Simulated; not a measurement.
**ZrCu: one change and its effect**

System: ZrCu (2 atoms in the cell).
Method of run 1: DFT PBEsol, scalar-relativistic, plane waves, PAW, no spin polarisation.

The structure derives from a Materials Project entry. Text and figures count atoms from 1; the logs count them from 0 in places.

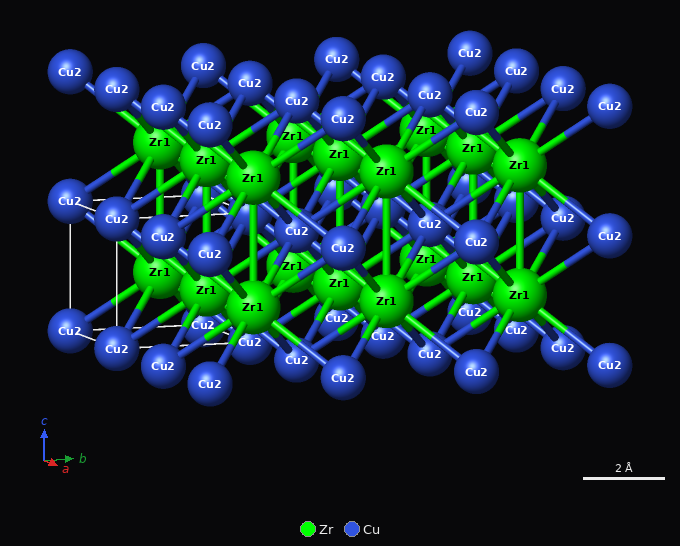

Fig. 1: The structure (ball-and-stick view of the cell of the calculation, repeated 3 × 3 × 2, seen slightly off an axis; atoms are numbered from 1 in the order of the input).

### Input, run 1
```yaml
crystal:
  lattice:
    - [3.51287739, 0.0, 0.0]
    - [0.0, 3.51287739, 0.0]
    - [0.0, 0.0, 3.25266425]
  atoms:
    - { symbol: Zr, position: [0.5, 0.5, 0.5] }
    - { symbol: Cu, position: [0.0, 0.0, 0.0] }
basis:
  ecutwfc: 420
kpoints:
  mp_grid: { grid: [14, 14, 14] }
hamiltonian:
  xc: pbesol
scf:
  occupations: { method: gaussian, width: 0.15 }
output:
  forces: true
  stress: true
  eigenvalues: true
```

Hardware: 1 thread of an Arm (aarch64) CPU, shared host.

### Output, shortened to warnings, some set-up lines, iterations and results (run 1)
```
Basis set: ecut = 420 eV, 775 PW (Γ), exchange–correlation on 48×48×48 points (8 copies of the dense FFT grid, shifted against one another)
Symmetry: 16 space group operations
k-points: 288 of 2744
Initial density: superposition of atomic densities (neutral atoms: chi_scale 0, normalization atom), corrected by the library's trained network
[...]
SCF iter   1: F=—  HF=-10717.261865 eV  |F-HF|=—  |Δ(HF+E_count)|=         —  Δρ=1.34e-2  dr2=4.84e-2  ethr=1.77e-3  ⟨swp⟩=4.1  Hψ=21870  notcnv=0
SCF iter   2: F=—  HF=-10717.255810 eV  |F-HF|=—  |Δ(HF+E_count)|=   6.05e-3  Δρ=2.05e-3  dr2=1.52e-3  ethr=1.56e-4  ⟨swp⟩=2.2  Hψ=9282  notcnv=0
SCF iter   3: F=—  HF=-10717.255474 eV  |F-HF|=—  |Δ(HF+E_count)|=   3.36e-4  Δρ=1.58e-3  dr2=1.04e-3  ethr=4.91e-6  ⟨swp⟩=2.1  Hψ=7643  notcnv=0
SCF iter   4: F=—  HF=-10717.255292 eV  |F-HF|=—  |Δ(HF+E_count)|=   1.82e-4  Δρ=2.31e-4  dr2=2.91e-5  ethr=3.35e-6  ⟨swp⟩=2.3  Hψ=7625  notcnv=0
SCF iter   5: F=—  HF=-10717.255285 eV  |F-HF|=—  |Δ(HF+E_count)|=   6.19e-6  Δρ=5.73e-5  dr2=9.96e-7  ethr=9.38e-8  ⟨swp⟩=2.4  Hψ=8909  notcnv=0
SCF iter   6: F=—  HF=-10717.255287 eV  |F-HF|=—  |Δ(HF+E_count)|=   1.09e-6  Δρ=1.38e-5  dr2=7.58e-8  ethr=3.23e-10  ⟨swp⟩=5.4  Hψ=24428  notcnv=0
SCF iter   7: F=-10717.255287 eV  HF=-10717.255287 eV  |F-HF|=1.25e-9  |Δ(HF+E_count)|=   1.26e-9  Δρ=2.63e-6  dr2=1.36e-9  ethr=2.44e-10  ⟨swp⟩=4.3  Hψ=18688  notcnv=0
SCF 1 converged in 7 iterations: F = -10717.255287 eV  dr2 = 1.36e-9
SCF converged after 7 iterations
Free energy (F): -10717.255287 eV
Harris-Foulkes:  -10717.255287 eV  (|F-HF|=1.25e-9)
Internal energy: -10717.217092 eV  (E = F + TS)
E sigma→0 (E₀):  -10717.236189 eV
Entropy (-TS):   -0.038195 eV (-19.097 meV/atom)
Fermi energy:    12.535513 eV
--- Per-component energies (eV) ---
  E_band       = -553.794065
  E_kinetic    = 626.715815
  E_local      = -5704.234098  (includes V_loc(G=0)·N_el)
  E_nonlocal   = 470.403141
  E_hartree    = 2441.469812
  E_xc         = -246.723046
  E_vxc        = -302.037873  (∫ρ·V_xc dr)
  E_paw        = -4524.406601  (= ΣΔE_a)
  E_vpaw       = -527.582702  (= ΣTr[D̂ρ^β])
  E_aug_tail   = 0.000286  (compensation charges beyond the density's cutoff)
  E_ewald      = -3780.814324
  E_core_change = 0.371923  (= ΣΔE_core)
  E_smearing   = -0.038195  (= −TS)
  E_closure    = 0.000000  (closes the sum)
  Σ components = -10717.255287   (vs F -10717.255287, Δ=0.00e0)
--- Forces (eV/Å), atoms counted from 1 ---
  atom   1  Zr     0.00000000    -0.00000000    -0.00000000
  atom   2  Cu     0.00000000     0.00000000     0.00000000
  max |Σ_I F_I| component: 2.35e-29 eV/Å
--- Stress (GPa, compression-positive) ---
      -16.505700       0.000000       0.000000
        0.000000     -16.505700       0.000000
        0.000000       0.000000     -15.048216
  P = ⅓ Tr σ = -16.0199 GPa (-160.199 kbar)
```

Run 2 used a changed input.

### The two runs side by side

| quantity | run 1 | run 2 |
| --- | --- | --- |
| outcome | converged | converged |
| free energy per atom (eV) | −5358.6276 | −5358.7471 |
| energy per atom, smearing taken to zero (eV) | −5358.6181 | −5358.7402 |
| gap on the mesh (eV) | 0.00 | 0.00 |
| pressure (GPa) | −16.02 | −10.22 |
| volume per atom (Å³) | 20.07 | 18.46 |
| largest force (eV/Å) | 0.000 | 0.000 |
| SCF iterations | 7 | 7 |
| irreducible k-points | 288 | 288 |
| plane waves at Γ | 775 | 703 |
| wall time (shared host) | 11 s | 9.7 s |

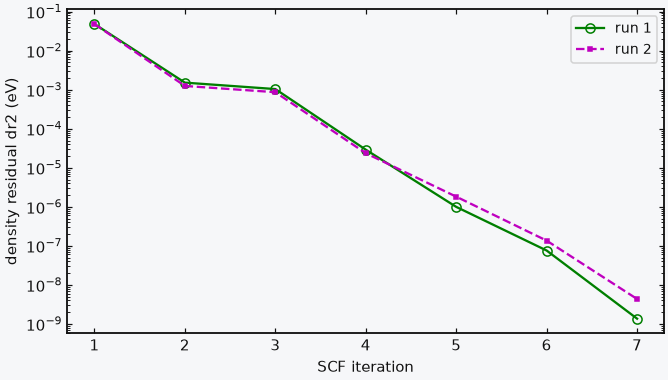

Fig. 2: Convergence of the two runs: density residual dr2 against the SCF iteration. Run 1 takes 7 iterations in all, and run 2 takes 7.

Which change of the input explains these differences?

The change (lines with − go, lines with + come):
```diff
-    - [0.0, 0.0, 3.25266425]
+    - [0.0, 0.0, 2.99245111]
```

With the same functional and potentials, run 2 lies 119.4 meV per atom lower. The pressure goes from −16.02 to −10.22 GPa. The volume per atom goes from 20.07 to 18.46 Å³. The number of SCF iterations is the same. The plane waves at Γ go from 775 to 703.

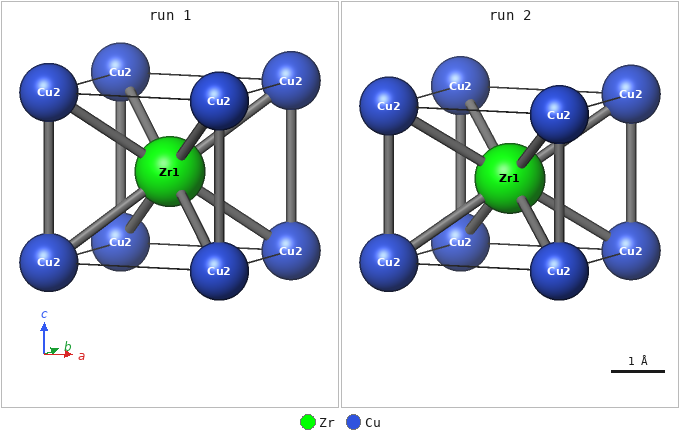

Fig. 3: The two input geometries at one scale (ball-and-stick view of the cell of the calculation, seen slightly off an axis). The atoms keep their places relative to the cell (all moves are under 0.005 Å). The drawn cell changes as follows: a = b stay at 3.513 Å, c 3.253 → 2.992 Å (−8.0 %); the volume changes by −8.0 %. Among the contacts that change: Zr1–Zr1 3.253 → 2.992 Å, Cu2–Cu2 3.253 → 2.992 Å, Zr1–Cu2 2.969 → 2.900 Å.

### Output, shortened to warnings, some set-up lines, iterations and results (run 2)
```
Basis set: ecut = 420 eV, 703 PW (Γ), exchange–correlation on 48×48×48 points (8 copies of the dense FFT grid, shifted against one another)
Symmetry: 16 space group operations
k-points: 288 of 2744
Initial density: superposition of atomic densities (neutral atoms: chi_scale 0, normalization atom), corrected by the library's trained network
[...]
SCF iter   1: F=—  HF=-10717.501613 eV  |F-HF|=—  |Δ(HF+E_count)|=         —  Δρ=1.43e-2  dr2=4.82e-2  ethr=1.77e-3  ⟨swp⟩=4.0  Hψ=21921  notcnv=0
SCF iter   2: F=—  HF=-10717.494774 eV  |F-HF|=—  |Δ(HF+E_count)|=   6.84e-3  Δρ=2.14e-3  dr2=1.25e-3  ethr=1.55e-4  ⟨swp⟩=2.1  Hψ=9429  notcnv=0
SCF iter   3: F=—  HF=-10717.494377 eV  |F-HF|=—  |Δ(HF+E_count)|=   3.97e-4  Δρ=1.65e-3  dr2=8.65e-4  ethr=4.04e-6  ⟨swp⟩=2.5  Hψ=8600  notcnv=0
SCF iter   4: F=—  HF=-10717.494174 eV  |F-HF|=—  |Δ(HF+E_count)|=   2.02e-4  Δρ=2.68e-4  dr2=2.36e-5  ethr=2.79e-6  ⟨swp⟩=2.0  Hψ=7185  notcnv=0
SCF iter   5: F=—  HF=-10717.494168 eV  |F-HF|=—  |Δ(HF+E_count)|=   6.75e-6  Δρ=7.49e-5  dr2=1.82e-6  ethr=7.62e-8  ⟨swp⟩=2.0  Hψ=7864  notcnv=0
SCF iter   6: F=—  HF=-10717.494168 eV  |F-HF|=—  |Δ(HF+E_count)|=   3.61e-7  Δρ=1.76e-5  dr2=1.36e-7  ethr=5.87e-9  ⟨swp⟩=2.1  Hψ=8348  notcnv=0
SCF iter   7: F=-10717.494168 eV  HF=-10717.494168 eV  |F-HF|=3.37e-9  |Δ(HF+E_count)|=   2.45e-8  Δρ=3.64e-6  dr2=4.34e-9  ethr=3.23e-10  ⟨swp⟩=4.2  Hψ=19278  notcnv=0
SCF 1 converged in 7 iterations: F = -10717.494168 eV  dr2 = 4.34e-9
SCF converged after 7 iterations
Free energy (F): -10717.494168 eV
Harris-Foulkes:  -10717.494168 eV  (|F-HF|=3.37e-9)
Internal energy: -10717.466805 eV  (E = F + TS)
E sigma→0 (E₀):  -10717.480486 eV
Entropy (-TS):   -0.027363 eV (-13.682 meV/atom)
Fermi energy:    13.863507 eV
--- Per-component energies (eV) ---
  E_band       = -514.595176
  E_kinetic    = 630.060936
  E_local      = -5541.617263  (includes V_loc(G=0)·N_el)
  E_nonlocal   = 469.301532
  E_hartree    = 2378.765276
  E_xc         = -248.414729
  E_vxc        = -304.295090  (∫ρ·V_xc dr)
  E_paw        = -4523.371332  (= ΣΔE_a)
  E_vpaw       = -525.577856  (= ΣTr[D̂ρ^β])
  E_aug_tail   = 0.000277  (compensation charges beyond the density's cutoff)
  E_ewald      = -3882.563424
  E_core_change = 0.371923  (= ΣΔE_core)
  E_smearing   = -0.027363  (= −TS)
  E_closure    = 0.000000  (closes the sum)
  Σ components = -10717.494168   (vs F -10717.494168, Δ=0.00e0)
--- Forces (eV/Å), atoms counted from 1 ---
  atom   1  Zr     0.00000000    -0.00000000    -0.00000000
  atom   2  Cu     0.00000000     0.00000000     0.00000000
  max |Σ_I F_I| component: 6.78e-29 eV/Å
--- Stress (GPa, compression-positive) ---
      -11.305225       0.000000       0.000000
        0.000000     -11.305225      -0.000000
        0.000000      -0.000000      -8.053097
  P = ⅓ Tr σ = -10.2212 GPa (-102.212 kbar)
```

For run 1: The cell is under a tension of 16.0 GPa at this level, so it is not at its equilibrium volume. For run 2: The cell is under a tension of 10.2 GPa at this level, so it is not at its equilibrium volume.
